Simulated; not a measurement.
# Ga: one candidate of a structure search, part 3 of 3

The task: take a trial cell of Ga to zero force and stress.

DFT PBE, scalar-relativistic, plane waves, PAW.

## Step 4: Final relaxation

The end of the coarse run is made exact in the group found at a tolerance of 0.06 Å and reduced to its primitive cell.

Contents of input.yaml:

```yaml
crystal:
  lattice:
    - [6.3336920638, 0.0, 0.0]
    - [0.0, 6.3336920638, 0.0]
    - [0.0, 0.0, 6.3336920638]
  atoms:
    - { symbol: Ga, position: [0.0, 0.0, 0.0] }
    - { symbol: Ga, position: [0.5, 0.0, 0.5] }
    - { symbol: Ga, position: [0.5, 0.5, 0.0] }
    - { symbol: Ga, position: [0.0, 0.5, 0.5] }
    - { symbol: Ga, position: [0.622552008, 0.877447992, 0.122552008] }
    - { symbol: Ga, position: [0.877447992, 0.122552008, 0.622552008] }
    - { symbol: Ga, position: [0.122552008, 0.622552008, 0.877447992] }
    - { symbol: Ga, position: [0.377447992, 0.377447992, 0.377447992] }
    - { symbol: Ga, position: [0.622552008, 0.622552008, 0.622552008] }
    - { symbol: Ga, position: [0.877447992, 0.377447992, 0.122552008] }
    - { symbol: Ga, position: [0.122552008, 0.877447992, 0.377447992] }
    - { symbol: Ga, position: [0.377447992, 0.122552008, 0.877447992] }
basis:
  ecutwfc: 420
kpoints:
  mp_grid: { grid: [6, 6, 6] }
hamiltonian:
  xc: pbe
scf:
  occupations: { method: gaussian, width: 0.1 }
output:
  forces: true
  stress: true
  eigenvalues: true
  write_density: true
  write_potential: true
  elf: true
  volumetric_format: npy
relax:
  adjacent_minimum: "off"
  f_tol: 0.01
  max_steps: 80
  cell: { stress_tol: 0.05 }
```

Run with:

```bash
$ dft run input.yaml --threads 1 --pin off --max-ram 2560MiB --backend cpu --events-out ev --progress --plain --runs-dir out
```

What it wrote:

```text
Warning: RAYON_NUM_THREADS=1 ignored (pool sized by the plan → 1); use --threads N
Engine: dft, aarch64-unknown-linux-gnu
Pseudopotentials: kind: paw
Pseudopotential: Ga, paw, valence charge 13, recommended cutoff 420 eV (normal), Ga.paw
Functional definition: PBE
  parameter kappa = 0.804
  parameter beta = 0.06672455060314922
  exchange = pbe_x(kappa = kappa, mu = beta*pi^2/3)
  correlation = pbe_c(beta = beta)
Crystal: 12 atoms, lattice volume = 254.080 Å³
Basis set: ecut = 420 eV, 4945 PW (Γ), exchange–correlation on 90×90×90 points (8 copies of the dense FFT grid, shifted against one another)
Bands: 94, of which v1, the nominal top of the filled ones, is band 78 counted from 1 (77 counted from 0)
Symmetry: 24 space group operations
Space group: Pa-3 (ITA 205), of the structure as read, at distance tolerance 6.3e-5 Å
k-points: 24 of 216
Non-local potential: Ga, projectors of the file, l = 0: 2, l = 1: 2, l = 2: 3, l = 3: 1
PAW form: soft (Blöchl's): semilocal exchange-correlation on the pseudo side does not see the compensation charge
PAW one-centre angular grid: Ga, 590 points (default); XC on 64 Gauss nodes
Initial density: superposition of atomic densities (neutral atoms: chi_scale 0, normalization atom), corrected by the library's trained network
Initial wavefunctions: pseudopotential atomic-orbital guess
Functional: x = pbe(κ = 0.804, μ = 0.2195149727645171), c = pbe(β = 0.06672455060314922)
SCF iter   1: F=—  HF=-45394.757565 eV  |F-HF|=—  |Δ(HF+E_count)|=         —  Δρ=1.17e-3  dr2=2.34e-3  ethr=1.77e-3  ⟨swp⟩=6.1  Hψ=8040  notcnv=0  defer=16
preconditioner: auto → Kerker (q_TF=auto, 2.515 Å⁻¹)  [metal: Δε(μ)=0.031 eV  Ē_g=15.324 eV  σ=0.100 eV  W_gap=0.18  n_scr=80 (ndim 8)  ℏωp=29.1 eV  f_vac=0.000  D(μ)=11.06/eV (n_scr^D=92)]
SCF iter   2: F=—  HF=-45394.751482 eV  |F-HF|=—  |Δ(HF+E_count)|=   6.08e-3  Δρ=7.50e-4  dr2=6.00e-4  ethr=1.50e-6  ⟨swp⟩=2.0  Hψ=4300  notcnv=0  defer=23
SCF iter   3: F=—  HF=-45394.751478 eV  |F-HF|=—  |Δ(HF+E_count)|=   3.94e-6  Δρ=4.51e-4  dr2=2.87e-4  ethr=3.85e-7  ⟨swp⟩=2.0  Hψ=3507  notcnv=0  defer=23
SCF iter   4: F=—  HF=-45394.751740 eV  |F-HF|=—  |Δ(HF+E_count)|=   2.61e-4  Δρ=1.30e-4  dr2=3.26e-5  ethr=1.84e-7  ⟨swp⟩=2.3  Hψ=3890  notcnv=0  defer=23
SCF iter   5: F=—  HF=-45394.751686 eV  |F-HF|=—  |Δ(HF+E_count)|=   5.37e-5  Δρ=4.38e-5  dr2=3.28e-6  ethr=2.09e-8  ⟨swp⟩=2.0  Hψ=3937  notcnv=0  defer=23
SCF iter   6: F=—  HF=-45394.751687 eV  |F-HF|=—  |Δ(HF+E_count)|=   7.31e-7  Δρ=1.68e-5  dr2=4.56e-7  ethr=2.10e-9  ⟨swp⟩=2.0  Hψ=3941  notcnv=0  defer=23
SCF iter   7: F=-45394.751686 eV  HF=-45394.751686 eV  |F-HF|=9.87e-9  |Δ(HF+E_count)|=   3.93e-7  Δρ=5.54e-6  dr2=6.28e-8  ethr=6.41e-11  ⟨swp⟩=13.3  Hψ=20352  notcnv=0
SCF 1 converged in 7 iterations: F = -45394.751686 eV  dr2 = 6.28e-8
relax step   1: F+E_penalty+E_count = -45394.75168649 eV  Δ(F+E_penalty+E_count) = +0.000e0 eV  max|allowed force component| = 7.465e-3 eV/Å  Δτ_max = 0.0000 Å  P = +0.128 GPa  Ω = 254.080 Å³  (7 SCF iters, dr2 threshold 1.00e-7 eV, accepted)
Crystal: 12 atoms, lattice volume = 254.709 Å³
Initial density: handed on by an earlier stage of this run
Initial wavefunctions: those handed on with the density
iter 1 solved again at ethr=1.79e-8 eV; its pass at ethr=3.10e-3 eV (dr2=2.79e-5 eV) is discarded
SCF iter   1: F=—  HF=-45394.751972 eV  |F-HF|=—  |Δ(HF+E_count)|=         —  Δρ=1.24e-4  dr2=3.25e-5  ethr=1.79e-8  ⟨swp⟩=2.1  Hψ=9120  notcnv=0
preconditioner: auto → Kerker (q_TF=auto, 2.514 Å⁻¹)  [metal: Δε(μ)=0.026 eV  Ē_g=15.304 eV  σ=0.100 eV  W_gap=0.15  n_scr=80 (ndim 8)  ℏωp=29.1 eV  f_vac=0.000  D(μ)=11.05/eV (n_scr^D=80)]
SCF iter   2: F=—  HF=-45394.751967 eV  |F-HF|=—  |Δ(HF+E_count)|=   5.14e-6  Δρ=7.09e-5  dr2=1.11e-5  ethr=1.79e-8  ⟨swp⟩=2.0  Hψ=4126  notcnv=0
SCF iter   3: F=—  HF=-45394.751967 eV  |F-HF|=—  |Δ(HF+E_count)|=   5.63e-7  Δρ=2.82e-5  dr2=1.94e-6  ethr=7.12e-9  ⟨swp⟩=2.0  Hψ=3862  notcnv=0
SCF iter   4: F=—  HF=-45394.751966 eV  |F-HF|=—  |Δ(HF+E_count)|=   9.13e-7  Δρ=9.46e-6  dr2=1.51e-7  ethr=1.24e-9  ⟨swp⟩=2.0  Hψ=4123  notcnv=0
SCF iter   5: F=-45394.751966 eV  HF=-45394.751966 eV  |F-HF|=2.59e-9  |Δ(HF+E_count)|=   3.11e-8  Δρ=1.91e-6  dr2=1.21e-8  ethr=2.64e-11  ⟨swp⟩=8.2  Hψ=14105  notcnv=0
SCF 2 converged in 5 iterations: F = -45394.751966 eV  dr2 = 1.21e-8
relax step   2: F+E_penalty+E_count = -45394.75196567 eV  Δ(F+E_penalty+E_count) = -2.792e-4 eV  max|allowed force component| = 3.623e-3 eV/Å  Δτ_max = 0.0019 Å  P = +0.018 GPa  Ω = 254.709 Å³  energy of the carried Pulay correction = -1.563e-4 eV  (5 SCF iters, dr2 threshold 4.12e-8 eV, accepted)
Initial wavefunctions: pseudopotential atomic-orbital guess (no wavefunctions were taken with the density)
iter 1 solved again at ethr=1.79e-7 eV; its pass at ethr=3.10e-3 eV (dr2=2.79e-4 eV) is discarded
SCF iter   1: F=—  HF=-45394.752151 eV  |F-HF|=—  |Δ(HF+E_count)|=         —  Δρ=2.40e-6  dr2=1.19e-8  ethr=1.79e-7  ⟨swp⟩=2.4  Hψ=12766  notcnv=0
eigensolver tolerance schedule: the retry pair's looser diagonalisation over-reported the residual by 23465.46 of it (diagonalisation noise at an unbounded share of the residual, at the tolerance the schedule requests for it); recorded, not acted on — ethr = c·dr2/N_el stays at c = 1.0e-1
preconditioner: auto → Kerker (q_TF=auto, 2.514 Å⁻¹)  [metal: Δε(μ)=0.026 eV  Ē_g=15.303 eV  σ=0.100 eV  W_gap=0.15  n_scr=80 (ndim 8)  ℏωp=29.1 eV  f_vac=0.000  D(μ)=11.05/eV (n_scr^D=80)]
SCF iter   2: F=—  HF=-45394.752123 eV  |F-HF|=—  |Δ(HF+E_count)|=   2.77e-5  Δρ=3.58e-6  dr2=1.68e-8  ethr=7.62e-12  ⟨swp⟩=3.0  Hψ=5997  notcnv=0
SCF iter   3: F=—  HF=-45394.752123 eV  |F-HF|=—  |Δ(HF+E_count)|=   5.71e-9  Δρ=1.76e-6  dr2=5.01e-9  ethr=7.62e-12  ⟨swp⟩=2.2  Hψ=4152  notcnv=0
SCF iter   4: F=—  HF=-45394.752123 eV  |F-HF|=—  |Δ(HF+E_count)|=  5.09e-10  Δρ=3.55e-7  dr2=2.29e-10  ethr=3.21e-12  ⟨swp⟩=2.0  Hψ=2691  notcnv=0
SCF iter   5: F=—  HF=-45394.752123 eV  |F-HF|=—  |Δ(HF+E_count)|=  4.22e-10  Δρ=2.04e-7  dr2=1.31e-10  ethr=1.00e-12  ⟨swp⟩=7.0  Hψ=11574  notcnv=0
SCF iter   6: F=-45394.752123 eV  HF=-45394.752123 eV  |F-HF|=6.55e-11  |Δ(HF+E_count)|=  3.64e-11  Δρ=1.53e-7  dr2=4.52e-11  ethr=1.00e-12  ⟨swp⟩=6.0  Hψ=11364  notcnv=0
SCF 3 converged in 6 iterations: F = -45394.752123 eV  dr2 = 4.52e-11
relax step   3: F+E_penalty+E_count = -45394.75212329 eV  Δ(F+E_penalty+E_count) = -1.576e-4 eV  max|allowed force component| = 3.622e-3 eV/Å  Δτ_max = 0.0000 Å  P = +0.018 GPa  Ω = 254.709 Å³  stress off target by 1.78e-2 GPa  SCF on the basis re-selected at this cell (its energy is not comparable with the rows above)  (6 SCF iters)
basis re-selected at this cell: Δ(F+E_penalty+E_count) = -1.576e-4 eV, ΔP = -0.000 GPa vs the last step (what re-selecting the basis moved, of the pressure what is left beyond the Pulay correction that the steps carried, after the strain that the cell walked since its last selection, with what the two solves' SCF thresholds leave and, on support functions, any second-order correction that the steps lacked; it is no measure of the basis error at this ecutwfc). This SCF's stress stands 1.78e-2 GPa from its target on what of the cell is left free (relax.cell.stress_tol is 5.00e-2 GPa) and its largest allowed force component is 3.62e-3 eV/Å (relax.f_tol is 1.00e-2 eV/Å): within both
SCF converged after 6 iterations
Free energy (F): -45394.752123 eV
Harris-Foulkes:  -45394.752123 eV  (|F-HF|=6.55e-11)
Internal energy: -45394.696850 eV  (E = F + TS)
E sigma→0 (E₀):  -45394.724487 eV
Entropy (-TS):   -0.055273 eV (-4.606 meV/atom)
Fermi energy:    8.040580 eV
--- Per-component energies (eV) ---
  E_band       = -673.564556
  E_kinetic    = 1374.074520
  E_local      = -23165.359583  (includes V_loc(G=0)·N_el)
  E_nonlocal   = 5062.703929
  E_hartree    = 10806.031700
  E_xc         = -830.135337
  E_vxc        = -694.476519  (∫ρ·V_xc dr)
  E_paw        = -23823.455768  (= ΣΔE_a)
  E_vpaw       = -4862.568559  (= ΣTr[D̂ρ^β])
  E_aug_tail   = -0.001452  (compensation charges beyond the density's cutoff)
  E_ewald      = -14818.554860
  E_smearing   = -0.055273  (= −TS)
  E_closure    = -0.000000  (closes the sum)
  Σ components = -45394.752123   (vs F -45394.752123, Δ=0.00e0)
--- Forces (eV/Å), atoms counted from 1 ---
  atom   1  Ga    -0.00000000     0.00000000    -0.00000000
  atom   2  Ga    -0.00000000     0.00000000    -0.00000000
  atom   3  Ga     0.00000000     0.00000000     0.00000000
  atom   4  Ga    -0.00000000    -0.00000000    -0.00000000
  atom   5  Ga     0.00362196    -0.00362196     0.00362196
  atom   6  Ga    -0.00362196     0.00362196     0.00362196
  atom   7  Ga     0.00362196     0.00362196    -0.00362196
  atom   8  Ga    -0.00362196    -0.00362196    -0.00362196
  atom   9  Ga     0.00362196     0.00362196     0.00362196
  atom  10  Ga    -0.00362196    -0.00362196     0.00362196
  atom  11  Ga     0.00362196    -0.00362196    -0.00362196
  atom  12  Ga    -0.00362196     0.00362196    -0.00362196
  max |Σ_I F_I| component: 6.07e-18 eV/Å
--- Stress (GPa, compression-positive) ---
        0.017833      -0.000000       0.000000
       -0.000000       0.017833       0.000000
        0.000000       0.000000       0.017833
  P = ⅓ Tr σ = 0.0178 GPa (0.178 kbar)
--- Band table (eV; the first three rows and the last of 24) ---
  k-point 0: bands = ["-7.0086", "-7.0086", "-7.0086", "-7.0064", "-7.0064", "-7.0064", "-7.0031", "-7.0031", "-6.9026", "-6.8512", "-6.8512", "-6.8512", "-6.8342", "-6.8342", "-6.8342", "-6.8211", "-6.8211", "-6.8211", "-6.8113", "-6.8113", "-6.7961", "-6.7961", "-6.7961", "-6.7769", "-6.7769", "-6.7769", "-6.7695", "-6.7695", "-6.7695", "-6.7515", "-6.7515", "-6.7426", "-6.7426", "-6.7418", "-6.7418", "-6.7418", "-6.7080", "-6.6867", "-6.6867", "-6.6867", "-6.6746", "-6.6746", "-6.6746", "-6.6677", "-6.6382", "-6.6382", "-6.6382", "-6.6304", "-6.6304", "-6.5793", "-6.5793", "-6.5793", "-6.5535", "-6.5535", "-6.5535", "-6.4636", "-6.4636", "-6.4636", "-6.4589", "-6.4589", "-2.2792", "0.8331", "0.8331", "0.8331", "2.0171", "2.0171", "2.0171", "4.0459", "4.0459", "4.0459", "4.0989", "5.6137", "5.6137", "5.6137", "5.9878", "5.9878", "7.3334", "7.3334", "7.3334", "7.5848", "8.4750", "8.4750", "8.4750", "10.8087", "10.8087", "10.8087", "11.6871", "12.3661", "12.6149", "12.6149", "14.1974", "14.1974", "14.1974", "15.7424"]
  k-point 1: bands = ["-7.0085", "-7.0083", "-7.0044", "-7.0018", "-7.0014", "-6.9992", "-6.9986", "-6.9984", "-6.9034", "-6.8630", "-6.8547", "-6.8545", "-6.8421", "-6.8391", "-6.8359", "-6.8330", "-6.8289", "-6.8226", "-6.8144", "-6.8128", "-6.8018", "-6.7980", "-6.7979", "-6.7926", "-6.7865", "-6.7827", "-6.7694", "-6.7690", "-6.7622", "-6.7601", "-6.7596", "-6.7510", "-6.7494", "-6.7368", "-6.7351", "-6.7301", "-6.7148", "-6.6954", "-6.6877", "-6.6815", "-6.6699", "-6.6622", "-6.6591", "-6.6496", "-6.6324", "-6.6234", "-6.6234", "-6.6224", "-6.6209", "-6.5776", "-6.5761", "-6.5755", "-6.5578", "-6.5557", "-6.5533", "-6.4703", "-6.4683", "-6.4663", "-6.4651", "-6.4615", "-2.1773", "0.1919", "0.9189", "0.9234", "2.0703", "2.1105", "2.7084", "3.3278", "3.5978", "4.0457", "4.2169", "5.4031", "5.6737", "5.8035", "6.1165", "6.5825", "6.8901", "7.5014", "7.9043", "7.9728", "8.0823", "8.2121", "9.2322", "10.2015", "11.1440", "11.2327", "11.3063", "12.4502", "12.4944", "12.6572", "13.9689", "14.2613", "14.4358", "14.5816"]
  k-point 2: bands = ["-7.0089", "-7.0087", "-6.9984", "-6.9976", "-6.9877", "-6.9869", "-6.9790", "-6.9763", "-6.9050", "-6.8850", "-6.8815", "-6.8767", "-6.8571", "-6.8468", "-6.8438", "-6.8389", "-6.8362", "-6.8256", "-6.8246", "-6.8178", "-6.8164", "-6.8148", "-6.8110", "-6.8017", "-6.7974", "-6.7885", "-6.7841", "-6.7761", "-6.7692", "-6.7576", "-6.7559", "-6.7389", "-6.7377", "-6.7275", "-6.7257", "-6.7156", "-6.7133", "-6.7050", "-6.6914", "-6.6909", "-6.6555", "-6.6539", "-6.6488", "-6.6282", "-6.6108", "-6.6097", "-6.6081", "-6.6019", "-6.5965", "-6.5725", "-6.5707", "-6.5655", "-6.5580", "-6.5510", "-6.5475", "-6.4871", "-6.4836", "-6.4825", "-6.4717", "-6.4678", "-1.8717", "-0.6623", "1.1567", "1.1754", "2.1088", "2.3823", "2.5463", "3.1228", "3.1613", "3.7683", "4.3296", "5.5985", "5.6504", "5.8614", "6.3547", "6.4589", "7.4059", "7.8423", "7.9463", "8.2920", "8.5224", "8.6330", "9.2422", "9.9218", "11.0953", "11.3018", "12.1794", "12.2043", "12.4807", "12.8157", "13.0592", "13.8738", "13.9971", "14.1314"]
  k-point 23: bands = ["-6.9829", "-6.9829", "-6.9829", "-6.9829", "-6.9592", "-6.9592", "-6.9592", "-6.9592", "-6.9051", "-6.9051", "-6.9051", "-6.9051", "-6.9017", "-6.9017", "-6.9017", "-6.9017", "-6.8372", "-6.8372", "-6.8372", "-6.8372", "-6.7894", "-6.7894", "-6.7894", "-6.7894", "-6.7861", "-6.7861", "-6.7861", "-6.7861", "-6.7712", "-6.7712", "-6.7712", "-6.7712", "-6.7171", "-6.7171", "-6.7171", "-6.7171", "-6.7022", "-6.7022", "-6.7022", "-6.7022", "-6.6458", "-6.6458", "-6.6458", "-6.6458", "-6.6101", "-6.6101", "-6.6101", "-6.6101", "-6.5891", "-6.5891", "-6.5891", "-6.5891", "-6.4912", "-6.4912", "-6.4912", "-6.4912", "-6.4750", "-6.4750", "-6.4750", "-6.4750", "0.2366", "0.2366", "0.2366", "0.2366", "0.7136", "0.7136", "0.7136", "0.7136", "6.8998", "6.8998", "6.8998", "6.8998", "7.5084", "7.5084", "7.5084", "7.5084", "7.6440", "7.6440", "7.6440", "7.6440", "8.7430", "8.7430", "8.7430", "8.7430", "10.1268", "10.1268", "10.1268", "10.1268", "10.3689", "10.3689", "10.3689", "10.3689", "15.2503", "15.2503"]
--- Relaxed structure (2 steps of the walk, 2 accepted, 1 SCFs on fresh bases) ---
  F+E_penalty+E_count = -45394.75212329 eV   max|allowed force component| = 3.622e-3 eV/Å   (the final SCF, on the basis selected at the relaxed cell)
  cell:  # Å, volume = 254.7092 Å³
    - [6.3389140459362725, -2.5679065925163146e-33, -1.6049416203226965e-35]
    - [-2.5679065925163146e-33, 6.3389140459362725, 0.0]
    - [-1.6049416203226965e-35, 0.0, 6.3389140459362725]
  atoms:
    - { symbol: Ga, position: [-2.8530020130549755e-21, 2.8530020130549804e-21, -1.900481114517335e-36] }
    - { symbol: Ga, position: [0.5, 2.8530020130549778e-21, 0.5] }
    - { symbol: Ga, position: [0.5, 0.5, 0.0] }
    - { symbol: Ga, position: [-2.8530020130549725e-21, 0.5, 0.5] }
    - { symbol: Ga, position: [0.6227287861842536, 0.8772712138157464, 0.12272878618425372] }
    - { symbol: Ga, position: [0.8772712138157464, 0.12272878618425372, 0.6227287861842536] }
    - { symbol: Ga, position: [0.12272878618425372, 0.6227287861842536, 0.8772712138157464] }
    - { symbol: Ga, position: [0.3772712138157463, 0.3772712138157463, 0.3772712138157463] }
    - { symbol: Ga, position: [0.6227287861842536, 0.6227287861842536, 0.6227287861842536] }
    - { symbol: Ga, position: [0.8772712138157464, 0.3772712138157463, 0.12272878618425372] }
    - { symbol: Ga, position: [0.12272878618425372, 0.8772712138157464, 0.3772712138157463] }
    - { symbol: Ga, position: [0.3772712138157463, 0.12272878618425372, 0.8772712138157464] }
```

It took 2.4 min on 1 thread of Arm Neoverse V1, shared host; peak memory 0.71 GiB.

Step by step:

| step | energy from step 1 (eV/cell) | largest force component (eV/Å) | pressure (GPa) | volume (Å³) |
| --- | --- | --- | --- | --- |
| 1 | 0.0000 | 0.0075 | 0.13 | 254.08 |
| 2 | -0.0003 | 0.0036 | 0.02 | 254.71 |
| 3 | -0.0004 | 0.0036 | 0.02 | 254.71 |

Step 1 is the start. Step 3 repeats the geometry before it on a plane-wave basis chosen anew for that cell, so its energy need not be comparable with the rows above.

|  | before | after | change |
| --- | --- | --- | --- |
| a (Å) | 6.334 | 6.339 | +0.1 % |
| b (Å) | 6.334 | 6.339 | +0.1 % |
| c (Å) | 6.334 | 6.339 | +0.1 % |
| volume (Å³/atom) | 21.17 | 21.23 | +0.2 % |
| shortest distance (Å) | 2.631 | 2.632 | +0.1 % |
| space group (0.01 Å) | Pa-3 | Pa-3 | same |

Forces and stress were held to the start's 24 operations: a distortion of lower symmetry was not tested.

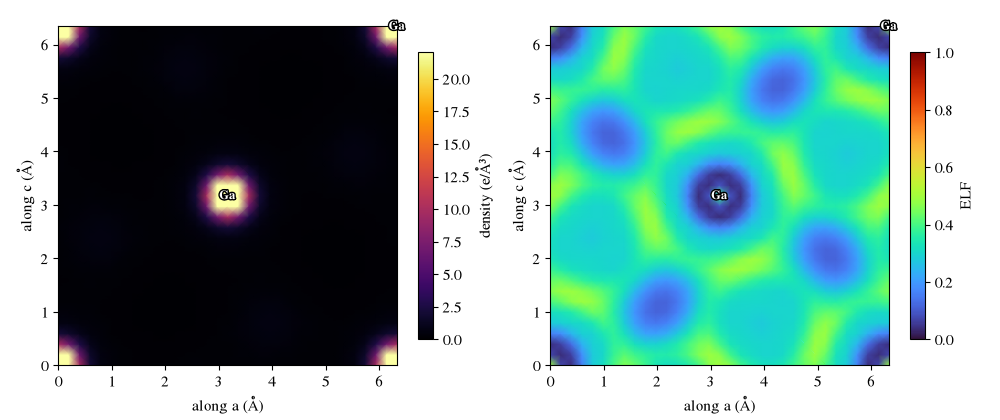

Density (left) and ELF (right) in a lattice plane of the grid's cell (edges 6.34 and 6.34 Å, at 0.000 of the third edge), which holds Ga. Only atoms in the plane are labelled; the density scale stops at 22.03 e/Å³. Both are smooth fields of the valence electrons: close to the nuclei they are not physical.

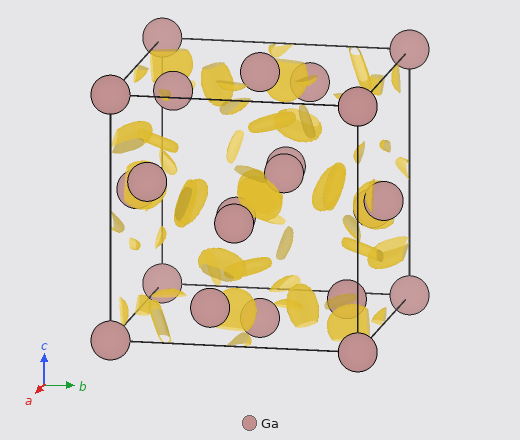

Surface of ELF = 0.46, drawn in one cell.

Outside the cores ELF peaks at 0.52 on the Ga–Ga line, 1.3 Å from Ga.

## Step 5: What came out

This closing draws on all 3 parts. Changes of volume or cell count from the first structure of part 1.

| quantity | value |
| --- | --- |
| symmetry at the end (tolerance 0.05 Å) | space group Pa-3 (No. 205) |
| conventional cell | a = 6.339 Å, b = 6.339 Å, c = 6.339 Å, α = 90.00°, β = 90.00°, γ = 90.00° |
| volume | 21.23 Å³/atom |
| energy over the standard state | +0.13 eV/atom |
| gap on the mesh | none (metal) |

In words: The space group Pa-3 (No. 205) is kept, and the volume per atom grows by 26.1 % from the first guess. It lies above the element's standard state, so it is metastable at best. No finished test with a distortion of lower symmetry is shown, so the end may be a saddle point.
